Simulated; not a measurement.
# ZrO2 (P4_2/nmc): converging the G0W0 gap

Wanted: a G0W0 gap for ZrO2 (P4_2/nmc) that is converged in bands and cutoff, or an estimate of the limit.

Main program and level: unnamed code; G0W0 on PBE, plane waves, PAW; PAW set soft_1.

## 1. The starting structure

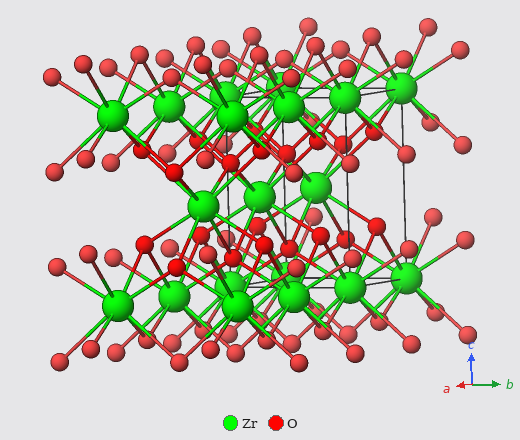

The starting structure, seen slightly off an axis (zirconium green, oxygen red). 3×1×1 cells are drawn. Some periodic images of atoms are drawn too.

Structure file:

```cif
data_structure
_symmetry_space_group_name_H-M 'P4_2/nmc:1'
_symmetry_Int_Tables_number 137
_cell_length_a 3.5961
_cell_length_b 3.5961
_cell_length_c 5.1770
_cell_angle_alpha 90.000
_cell_angle_beta 90.000
_cell_angle_gamma 90.000
_cell_volume 66.95
loop_
_atom_site_label
_atom_site_type_symbol
_atom_site_symmetry_multiplicity
_atom_site_Wyckoff_symbol
_atom_site_fract_x
_atom_site_fract_y
_atom_site_fract_z
_atom_site_occupancy
Zr1 Zr 2 a 0.00000 0.00000 0.00000 1
O1 O 4 d 0.00000 0.50000 0.20300 1
```

The cell and positions come from the Crystallography Open Database and are kept as given unless a step says otherwise. This is not the form that ZrO2 usually takes at ambient conditions.

## 2. 87 empty bands, screening to 69 eV

Now the one-shot GW correction: screening in the RPA, then the self-energy of the levels asked for. This step takes PAW set soft_1 files.

input.yaml reads:

```yaml
crystal:
  lattice:
    - [3.5961, 0.0, 0.0]
    - [0.0, 3.5961, 0.0]
    - [0.0, 0.0, 5.177]
  atoms:
    - { symbol: Zr, position: [0.0, 0.0, 0.0] }
    - { symbol: Zr, position: [0.5, 0.5, 0.5] }
    - { symbol: O, position: [0.0, 0.5, 0.203] }
    - { symbol: O, position: [0.0, 0.5, 0.703] }
    - { symbol: O, position: [0.5, 0.0, 0.297] }
    - { symbol: O, position: [0.5, 0.0, 0.797] }
kpoints:
  mp_grid: { grid: [6, 6, 4] }
hamiltonian:
  xc: pbe
  pseudopotentials: { kind: paw, paw: { folder: soft_1 } }
scf:
  occupations: { method: fixed }
gw:
  n_empty_bands: 87
  ecut_chi: 69
  qp_bands: [v2, c2]
  qp_kpoints: band_edges
  screening: { model: contour_deformation }
```

The run is started by

```
dft run input.yaml --threads 3 --pin off --max-ram 92160MiB --backend cuda --events-out ev --progress --plain --runs-dir out --devices 1 --max-vram 13GiB
```

Numbers of over 12 decimals in the logs are rounded to 6 here.

Log:

```text
GPUs: using 1 of 1 available (devices: 1).
Engine: dft, x86_64-unknown-linux-gnu
Pseudopotentials: kind: paw
Pseudopotential: Zr, paw, valence charge 12, recommended cutoff 420 eV (normal), soft_1/Zr.paw
Pseudopotential: O, paw, valence charge 6, recommended cutoff 420 eV (normal), soft_1/O.paw
Functional definition: PBE
  parameter kappa = 0.804
  parameter beta = 0.066725
  exchange = pbe_x(kappa = kappa, mu = beta*pi^2/3)
  correlation = pbe_c(beta = beta)
device memory: the entry about to start is reckoned to put 0.9 GiB on a device that reports 65.1 GiB free (of which the cap on the GPU budget leaves the run 13.0 GiB)
GPU FFT provider: cuFFT
GPU libraries: cuBLAS 13.8.2, cuFFT 12.4.0, cuSOLVER 12.3.4
Crystal: 6 atoms, lattice volume = 66.949 Å³
Basis set: ecut = 420 eV, 1297 PW (Γ)
Bands: 30, of which v1, the nominal top of the filled ones, is band 24 counted from 1 (23 counted from 0)
Symmetry: 16 space group operations
Space group: P42/nmc (ITA 137), of the structure as read, at distance tolerance 4.1e-5 Å
k-points: 30 of 144
Non-local potential: Zr, projectors of the file, l = 0: 3, l = 1: 2, l = 2: 2, l = 3: 1
Non-local potential: O, projectors of the file, l = 0: 2, l = 1: 2, l = 2: 1
PAW form: soft (Blöchl's): semilocal exchange-correlation on the pseudo side does not see the compensation charge
PAW one-centre angular grid: Zr, 590 points (default); XC on 64 Gauss nodes
PAW one-centre angular grid: O, 110 points (default); XC on 64 Gauss nodes
Initial density: superposition of atomic densities (chi_scale 0.1, normalization cell, long waves kept (reshape's long-wave potential 0.00 eV rms))
Initial wavefunctions: pseudopotential atomic-orbital guess
GPU buffer pool allocated for 22500 grid points (all kernels)
GPU transforms: local potential and band sums: pruned to the plane-wave sphere, on 25×25×36
Functional: x = pbe(κ = 0.804, μ = 0.219515), c = pbe(β = 0.066725)
SCF iter   1: F=—  HF=-10648.066601 eV  |F-HF|=—  |Δ(HF+E_count)|=         —  Δρ=5.97e-2  dr2=2.22e0  ethr=3.10e-3  ⟨swp⟩=4.0  Hψ=3418  notcnv=0  defer=65
preconditioner: auto → Resta (q_TF=auto, 2.581 Å⁻¹)  ε∞=4.2  [insulator: Δε(μ)=4.253 eV  Ē_g=16.942 eV  n_scr=20 (ndim 8)  ℏωp=30.1 eV  f_vac=0.000  ε∞_Penn≈4.2]
SCF iter   2: F=—  HF=-10647.873228 eV  |F-HF|=—  |Δ(HF+E_count)|=   1.93e-1  Δρ=3.41e-2  dr2=5.39e-1  ethr=3.10e-3  ⟨swp⟩=2.3  Hψ=1535  notcnv=0  defer=88
SCF iter   3: F=—  HF=-10647.878326 eV  |F-HF|=—  |Δ(HF+E_count)|=   5.10e-3  Δρ=1.47e-2  dr2=1.74e-1  ethr=1.12e-3  ⟨swp⟩=2.1  Hψ=1277  notcnv=0  defer=106
SCF iter   4: F=—  HF=-10647.869579 eV  |F-HF|=—  |Δ(HF+E_count)|=   8.75e-3  Δρ=3.24e-3  dr2=6.32e-3  ethr=3.62e-4  ⟨swp⟩=2.0  Hψ=1381  notcnv=0  defer=119
SCF iter   5: F=—  HF=-10647.875527 eV  |F-HF|=—  |Δ(HF+E_count)|=   5.95e-3  Δρ=6.39e-4  dr2=2.56e-4  ethr=1.32e-5  ⟨swp⟩=2.0  Hψ=1255  notcnv=0  defer=120
SCF iter   6: F=—  HF=-10647.875926 eV  |F-HF|=—  |Δ(HF+E_count)|=   3.99e-4  Δρ=1.41e-4  dr2=9.46e-6  ethr=5.32e-7  ⟨swp⟩=2.3  Hψ=1462  notcnv=0  defer=119
SCF iter   7: F=-10647.875938 eV  HF=-10647.875938 eV  |F-HF|=3.76e-7  |Δ(HF+E_count)|=   1.25e-5  Δρ=1.60e-5  dr2=8.50e-8  ethr=2.08e-10  ⟨swp⟩=8.3  Hψ=4063  notcnv=0
SCF 1 converged in 7 iterations: F = -10647.875938 eV  dr2 = 8.50e-8
  greatest PAW one-centre occupation: 0.997 electrons in one spin orbital (limit 2), on the Zr atom at site 1 (counted from 0), in its partial waves of l = 0
device memory: the entry about to start is reckoned to put 0.9 GiB (of the 1.0 GiB reckoned in all, the device holds 0.1 GiB already) on a device that reports 63.3 GiB free (of which the cap on the GPU budget leaves the run 12.9 GiB)
NSCF: frozen V_eff on 30 k-points, pencils in batches of 32, up to order 120
the band table was solved once the SCF had ended and its energy, with any forces and stress, was formed, with the checks that follow a solve (3761 applications of the Hamiltonian). They found nothing against the state; the energy, forces and stress were not computed again (output.eigenvalues in the input reference)
device memory: the entry about to start is reckoned to put 2.9 GiB on a device that reports 63.4 GiB free (of which the cap on the GPU budget leaves the run 13.0 GiB)
NSCF: frozen V_eff on 30 k-points, pencils in batches of 32, up to order 464
G₀W₀ screening: q 1/30
[... further progress lines ...]
SCF converged after 7 iterations
Free energy (F): -10647.875938 eV
Harris-Foulkes:  -10647.875938 eV  (|F-HF|=3.76e-7)
Internal energy: -10647.875938 eV  (E = F + TS)
E sigma→0 (E₀):  -10647.875938 eV
Fermi energy:    11.253688 eV
--- Per-component energies (eV) ---
  E_band       = -138.525069
  E_kinetic    = 1313.152429
  E_local      = -2271.387767  (includes V_loc(G=0)·N_el)
  E_nonlocal   = 353.001889
  E_hartree    = 782.455626
  E_xc         = -600.686744
  E_vxc        = -737.499432  (∫ρ·V_xc dr)
  E_paw        = -6577.544049  (= ΣΔE_a)
  E_vpaw       = -360.709633  (= ΣTr[D̂ρ^β])
  E_aug_tail   = 0.003083  (compensation charges beyond the density's cutoff)
  E_ewald      = -3646.870405
  E_smearing   = -0.000000  (= −TS)
  E_closure    = 0.000000  (closes the sum)
  Σ components = -10647.875938   (vs F -10647.875938, Δ=0.00e0)
--- Band table (eV; the first three rows and the last of 30) ---
  k-point 0: bands = [... 20 lower, 10.7261, 11.1513, 11.1513, 11.1525, 15.2875, 15.8091, 16.3964, 16.5370, ... 2 higher]
  k-point 1: bands = [... 20 lower, 10.4525, 10.4525, 11.1948, 11.1948, 15.4443, 16.0377, 16.3216, 16.4662, ... 2 higher]
  k-point 2: bands = [... 20 lower, 10.7685, 10.7685, 11.2379, 11.2379, 15.8545, 15.8545, 16.4267, 16.4267, ... 2 higher]
  k-point 29: bands = [... 20 lower, 9.8833, 9.8833, 11.2334, 11.2334, 16.4407, 16.4407, 16.8489, 16.8489, ... 2 higher]
--- G₀W₀: contour deformation, 6 samples at zero and on the imaginary axis and 1 off it, 144 q-points, 87 empty bands' worth ---
  eigenvalues of the whole cell's RPA ε∞ on this k-mesh (on a slab, of 1 + 4πα/V) = 4.9936, 5.5615, 5.5615; static W/v taken at q = 0 is 0.186477
  bands read: the sum over 111 bands ends inside a degenerate multiplet in 16 slots, whose members it reads at an even weight; the widest, k=1: bands 111 to 112 (counted from 1) at 1/2 each
  gw.qp_kpoints: band_edges: 25 of 30 stored k-points solved, in 1 pass; an edge of the gap read off the rows below is read off those points alone
    valence top: of the k-points left out ik 19 came nearest to being solved in a further pass, in band 23 (counted from 1, as in the quasiparticle table): it holds the edge there only if its correction is more favourable than any solved in that band by at least 0.524 eV; those differ by 0.151 eV
    conduction bottom: of the k-points left out ik 11 came nearest to being solved in a further pass, in band 26 (counted from 1, as in the quasiparticle table): it holds the edge there only if its correction is more favourable than any solved in that band by at least 0.462 eV; those differ by 0.209 eV
    ik  band        ε_KS         Σx   Σc(E_QP)       V_xc       Z   E_QP_lin       E_QP  E_QP is
     0    23     11.1513   -25.7329     4.8118   -20.7168  0.7647    10.9465    10.9470  root
     0    24     11.1525   -26.3291     4.9384   -21.2171  0.7646    10.9786    10.9790  root
     0    25     15.2875   -10.5972    -5.0781   -16.9500  0.8072    16.5797    16.5622  root
     0    26     15.8091   -11.0421    -4.7056   -16.9433  0.8006    17.0204    17.0047  root
     1    23     11.1948   -25.8157     4.8166   -20.8052  0.7647    11.0005    11.0009  root
     1    24     11.1948   -25.8157     4.8166   -20.8052  0.7647    11.0005    11.0009  root
     1    25     15.4443   -10.6212    -5.1637   -17.0804  0.8052    16.7586    16.7397  root
     1    26     16.0377   -11.3616    -4.7950   -17.4059  0.7969    17.3053    17.2870  root
     2    23     11.2379   -25.8924     4.8211   -20.8877  0.7645    11.0539    11.0542  root
     2    24     11.2379   -25.8924     4.8211   -20.8877  0.7645    11.0539    11.0542  root
     2    25     15.8545   -10.7153    -5.3903   -17.4550  0.7993    17.2264    17.2038  root
     2    26     15.8545   -10.7153    -5.3903   -17.4550  0.7993    17.2264    17.2038  root
     3    23     11.0828   -25.7529     4.7675   -20.7918  0.7658    10.8888    10.8892  root
     3    24     11.2085   -26.3802     4.9363   -21.2772  0.7650    11.0415    11.0418  root
     3    25     15.7242   -11.6163    -4.8913   -17.8407  0.7996    17.0775    17.0573  root
     3    26     15.9590   -11.3868    -4.7320   -17.3603  0.7982    17.2180    17.2004  root
     4    23     10.7539   -25.0595     4.6637   -20.1469  0.7642    10.5042    10.5050  root
     4    24     11.0155   -25.7152     4.8205   -20.6818  0.7640    10.8022    10.8027  root
     4    25     15.7587   -11.3288    -5.0359   -17.7020  0.7998    17.1167    17.0959  root
     4    26     16.0871   -11.5722    -4.7953   -17.6459  0.7964    17.3847    17.3654  root
     5    23     10.8517   -25.3530     4.7348   -20.3829  0.7637    10.6157    10.6164  root
     5    24     11.0165   -25.6644     4.8156   -20.6293  0.7638    10.7964    10.7969  root
     5    25     15.8212   -10.7278    -5.3204   -17.3888  0.8007    17.1836    17.1617  root
     5    26     16.1268   -11.3262    -5.2988   -18.0169  0.7943    17.5436    17.5186  root
[...]
28    23     11.1409   -26.0860     4.7651   -21.1702  0.7680    10.9900    10.9903  root
    28    24     11.1409   -26.0860     4.7651   -21.1702  0.7680    10.9900    10.9903  root
    28    25     16.4174   -11.5626    -5.3185   -18.2729  0.7888    17.8356    17.8091  root
    28    26     16.4174   -11.5626    -5.3185   -18.2729  0.7888    17.8356    17.8091  root
    29    23     11.2334   -26.1837     4.7851   -21.2630  0.7678    11.0976    11.0978  root
    29    24     11.2334   -26.1837     4.7851   -21.2630  0.7678    11.0976    11.0978  root
    29    25     16.4407   -11.4270    -5.4546   -18.2860  0.7883    17.8728    17.8451  root
    29    26     16.4407   -11.4270    -5.4546   -18.2860  0.7883    17.8728    17.8451  root
```

Run time: 39 s. Hardware: 1 × NVIDIA H100 80GB HBM3 (shared by 6 runs) with 3 threads of AMD EPYC 7R13 (Zen 3), shared host; peak memory 1.2 GiB; 29 s of CPU time.

This step gave:

* bands summed: 111
* RPA ε∞ on this mesh (eigenvalues): 4.994, 5.561, 5.561
* plane waves in the screening matrix: 99
* q-points in the mesh: 144
* G0W0 gap on the mesh: 5.464 eV
* k of the valence top: -0.5, -0.5, -0.5
* k of the conduction bottom: 0, 0, 0
* starting gap on the mesh: 4.034 eV
* Z at the valence top: 0.7678
* Z at the conduction bottom: 0.8072
* least direct G0W0 gap on the computed points: 5.583 eV

The gap on the mesh goes from 4.03 eV to 5.46 eV, a correction of +1.43 eV, though a band edge has moved to another state.

## 3. 246 empty bands, screening to 138 eV

Bands and screening cutoff are moved together, since each hides the error of the other.

input.yaml: that of step 2 with these lines changed.

```diff
@@ -20,4 +20,4 @@
 gw:
-  n_empty_bands: 87
-  ecut_chi: 69
+  n_empty_bands: 246
+  ecut_chi: 138
   qp_bands: [v2, c2]
```

Log:

```text
GPUs: using 1 of 1 available (devices: 1).
[...]
GPU FFT provider: cuFFT
GPU libraries: cuBLAS 13.8.2, cuFFT 12.4.0, cuSOLVER 12.3.4
Crystal: 6 atoms, lattice volume = 66.949 Å³
Basis set: ecut = 420 eV, 1297 PW (Γ)
Bands: 30, of which v1, the nominal top of the filled ones, is band 24 counted from 1 (23 counted from 0)
Symmetry: 16 space group operations
[...]
k-points: 30 of 144
[...]
GPU buffer pool allocated for 22500 grid points (all kernels)
[...]
SCF iter   1: F=—  HF=-10648.066601 eV  |F-HF|=—  |Δ(HF+E_count)|=         —  Δρ=5.97e-2  dr2=2.22e0  ethr=3.10e-3  ⟨swp⟩=4.0  Hψ=3418  notcnv=0  defer=65
[...]
SCF iter   7: F=-10647.875938 eV  HF=-10647.875938 eV  |F-HF|=3.76e-7  |Δ(HF+E_count)|=   1.25e-5  Δρ=1.60e-5  dr2=8.50e-8  ethr=2.08e-10  ⟨swp⟩=8.3  Hψ=4063  notcnv=0
SCF 1 converged in 7 iterations: F = -10647.875938 eV  dr2 = 8.50e-8
[...]
NSCF: frozen V_eff on 30 k-points, pencils in batches of 32, up to order 120
[...]
NSCF: frozen V_eff on 30 k-points
G₀W₀ screening: q 1/30
[... further progress lines ...]
SCF converged after 7 iterations
Free energy (F): -10647.875938 eV
[...]
Internal energy: -10647.875938 eV  (E = F + TS)
E sigma→0 (E₀):  -10647.875938 eV
Fermi energy:    11.253688 eV
[...]
--- Band table (eV; the first three rows and the last of 30) ---
  k-point 0: bands = [... 20 lower, 10.7261, 11.1513, 11.1513, 11.1525, 15.2875, 15.8091, 16.3964, 16.5370, ... 2 higher]
  k-point 1: bands = [... 20 lower, 10.4525, 10.4525, 11.1948, 11.1948, 15.4443, 16.0377, 16.3216, 16.4662, ... 2 higher]
  k-point 2: bands = [... 20 lower, 10.7685, 10.7685, 11.2379, 11.2379, 15.8545, 15.8545, 16.4267, 16.4267, ... 2 higher]
  k-point 29: bands = [... 20 lower, 9.8833, 9.8833, 11.2334, 11.2334, 16.4407, 16.4407, 16.8489, 16.8489, ... 2 higher]
[...]
0    23     11.1513   -25.7329     4.4745   -20.7168  0.7573    10.6062    10.6097  root
     0    24     11.1525   -26.3291     4.5828   -21.2171  0.7579    10.6201    10.6234  root
     0    25     15.2875   -10.5972    -5.4032   -16.9500  0.8039    16.2466    16.2372  root
     0    26     15.8091   -11.0421    -5.0164   -16.9433  0.7967    16.7023    16.6939  root
     1    23     11.1948   -25.8157     4.4780   -20.8052  0.7571    10.6589    10.6623  root
     1    24     11.1948   -25.8157     4.4780   -20.8052  0.7571    10.6589    10.6623  root
     1    25     15.4443   -10.6212    -5.4908   -17.0804  0.8018    16.4230    16.4128  root
     1    26     16.0377   -11.3616    -5.1147   -17.4059  0.7928    16.9771    16.9674  root
[...]
29    23     11.2334   -26.1837     4.4210   -21.2630  0.7609    10.7310    10.7337  root
    29    24     11.2334   -26.1837     4.4210   -21.2630  0.7609    10.7310    10.7337  root
    29    25     16.4407   -11.4270    -5.7915   -18.2860  0.7842    17.5237    17.5081  root
    29    26     16.4407   -11.4270    -5.7915   -18.2860  0.7842    17.5237    17.5081  root
```

It took 44 s on 1 × NVIDIA H100 80GB HBM3 (shared by 6 runs) with 3 threads; peak memory 1.5 GiB; 63 s of CPU time.

This step gave:

```
bands summed                                 : 270
RPA ε∞ on this mesh (eigenvalues)            : 4.947, 5.511, 5.511
plane waves in the screening matrix          : 237
q-points in the mesh                         : 144
G0W0 gap on the mesh                         : 5.503 eV
k of the valence top                         : 0.1667, 0.1667, 0
k of the conduction bottom                   : 0, 0, 0
starting gap on the mesh                     : 4.034 eV
Z at the valence top                         : 0.7582
Z at the conduction bottom                   : 0.8039
least direct G0W0 gap on the computed points : 5.614 eV
```

Against the run with 6×6×4 mesh, 87 empty bands, screening to 69 eV, PAW set soft_1 files, the gap moves by +0.04 eV.

## 4. 530 empty bands, screening to 230 eV

input.yaml: that of step 3 with these lines changed.

```diff
@@ -20,4 +20,4 @@
 gw:
-  n_empty_bands: 246
-  ecut_chi: 138
+  n_empty_bands: 530
+  ecut_chi: 230.0
   qp_bands: [v2, c2]
```

Log:

```text
GPUs: using 1 of 1 available (devices: 1).
[...]
GPU FFT provider: cuFFT
GPU libraries: cuBLAS 13.8.2, cuFFT 12.4.0, cuSOLVER 12.3.4
Crystal: 6 atoms, lattice volume = 66.949 Å³
Basis set: ecut = 420 eV, 1297 PW (Γ)
Bands: 30, of which v1, the nominal top of the filled ones, is band 24 counted from 1 (23 counted from 0)
Symmetry: 16 space group operations
[...]
k-points: 30 of 144
[...]
1    26     16.0377   -11.3616    -5.2779   -17.4059  0.7913    16.8107    16.8041  root
[...]
29    23     11.2334   -26.1837     4.1885   -21.2630  0.7573    10.4950    10.5012  root
    29    24     11.2334   -26.1837     4.1885   -21.2630  0.7573    10.4950    10.5012  root
    29    25     16.4407   -11.4270    -5.9533   -18.2860  0.7827    17.3574    17.3464  root
    29    26     16.4407   -11.4270    -5.9533   -18.2860  0.7827    17.3574    17.3464  root
[key lines of the parts left out:]
SCF converged after 7 iterations
Free energy (F): -10647.875938 eV
Fermi energy:    11.253688 eV
```

Run time: 1.9 min. Hardware: 1 × NVIDIA H100 80GB HBM3 (shared by 6 runs) with 3 threads; peak memory 2.6 GiB.

This step gave:

```
bands summed                                 : 554
RPA ε∞ on this mesh (eigenvalues)            : 4.927, 5.489, 5.489
plane waves in the screening matrix          : 521
G0W0 gap on the mesh                         : 5.593 eV
k of the valence top                         : 0.1667, 0.1667, 0
k of the conduction bottom                   : 0, 0, 0
starting gap on the mesh                     : 4.034 eV
least direct G0W0 gap on the computed points : 5.701 eV
```

Against the run with 6×6×4 mesh, 246 empty bands, screening to 138 eV, PAW set soft_1 files, the gap moves by +0.09 eV.

## 5. Changing the k mesh: 4×4×2 mesh, 246 empty bands, screening to 138 eV, PAW set soft_1 files

A second mesh at equal bands and cutoff isolates the sampling error. Bands and cutoff differ from the step before, so it is read against an earlier run that matches them.

input.yaml: that of step 4 with these lines changed.

```diff
@@ -13,3 +13,3 @@
 kpoints:
-  mp_grid: { grid: [6, 6, 4] }
+  mp_grid: { grid: [4, 4, 2] }
 hamiltonian:
@@ -20,4 +20,4 @@
 gw:
-  n_empty_bands: 530
-  ecut_chi: 230.0
+  n_empty_bands: 246
+  ecut_chi: 138
   qp_bands: [v2, c2]
```

Log:

```text
GPUs: using 1 of 1 available (devices: 1).
[...]
GPU FFT provider: cuFFT
GPU libraries: cuBLAS 13.8.2, cuFFT 12.4.0, cuSOLVER 12.3.4
Crystal: 6 atoms, lattice volume = 66.949 Å³
Basis set: ecut = 420 eV, 1297 PW (Γ)
Bands: 30, of which v1, the nominal top of the filled ones, is band 24 counted from 1 (23 counted from 0)
Symmetry: 16 space group operations
[...]
k-points: 12 of 32
[...]
1    26     15.8532   -10.6924    -5.7501   -17.4548  0.7952    16.8780    16.8655  root
[...]
11    23     11.2393   -26.2117     4.4518   -21.2616  0.7603    10.7382    10.7409  root
    11    24     11.2393   -26.2117     4.4518   -21.2616  0.7603    10.7382    10.7409  root
    11    25     16.4414   -11.4097    -5.8170   -18.2863  0.7835    17.5167    17.5011  root
    11    26     16.4414   -11.4097    -5.8170   -18.2863  0.7835    17.5167    17.5011  root
[key lines of the parts left out:]
SCF converged after 7 iterations
Free energy (F): -10647.850360 eV
Fermi energy:    11.259939 eV
```

The job ended after 17 s (1 × NVIDIA H100 80GB HBM3 (shared by 6 runs) with 3 threads; peak memory 1.2 GiB; 17 s of CPU time).

Numbers from this step:

| Item | Value |
| --- | --- |
| bands summed | 270 |
| RPA ε∞ on this mesh (eigenvalues) | 5.195, 5.514, 5.514 |
| plane waves in the screening matrix | 237 |
| G0W0 gap on the mesh | 5.491 eV |
| k of the valence top | -0.5, -0.5, -0.5 |
| k of the conduction bottom | 0, 0, 0 |
| starting gap on the mesh | 4.026 eV |
| least direct G0W0 gap on the computed points | 5.611 eV |

Against the run with 6×6×4 mesh, 246 empty bands, screening to 138 eV, PAW set soft_1 files, the gap moves by −0.012 eV. A band edge is found at another k point on this mesh.

(Part 1 of 2 ends here.)

[Paths, hosts, dates, memory and timing lines, banners, echoed tables and standing remarks are left out of the program output.]

[Logs are printed without paths, hosts, clocks, repeated set-up lines and the standing remarks that a program may print on its own settings, such as how far it seeks lower states.]

[Runs of the session that timed out or met a known fault of the program may be left out.]

[Cells called generated may have been cut or substituted from an entry of the Crystallography Open Database or the Materials Project.]

[Hosts, paths, dates, database ids (printed as entryN), source tags and the programs' standing remarks are cut or masked in the printed files.]
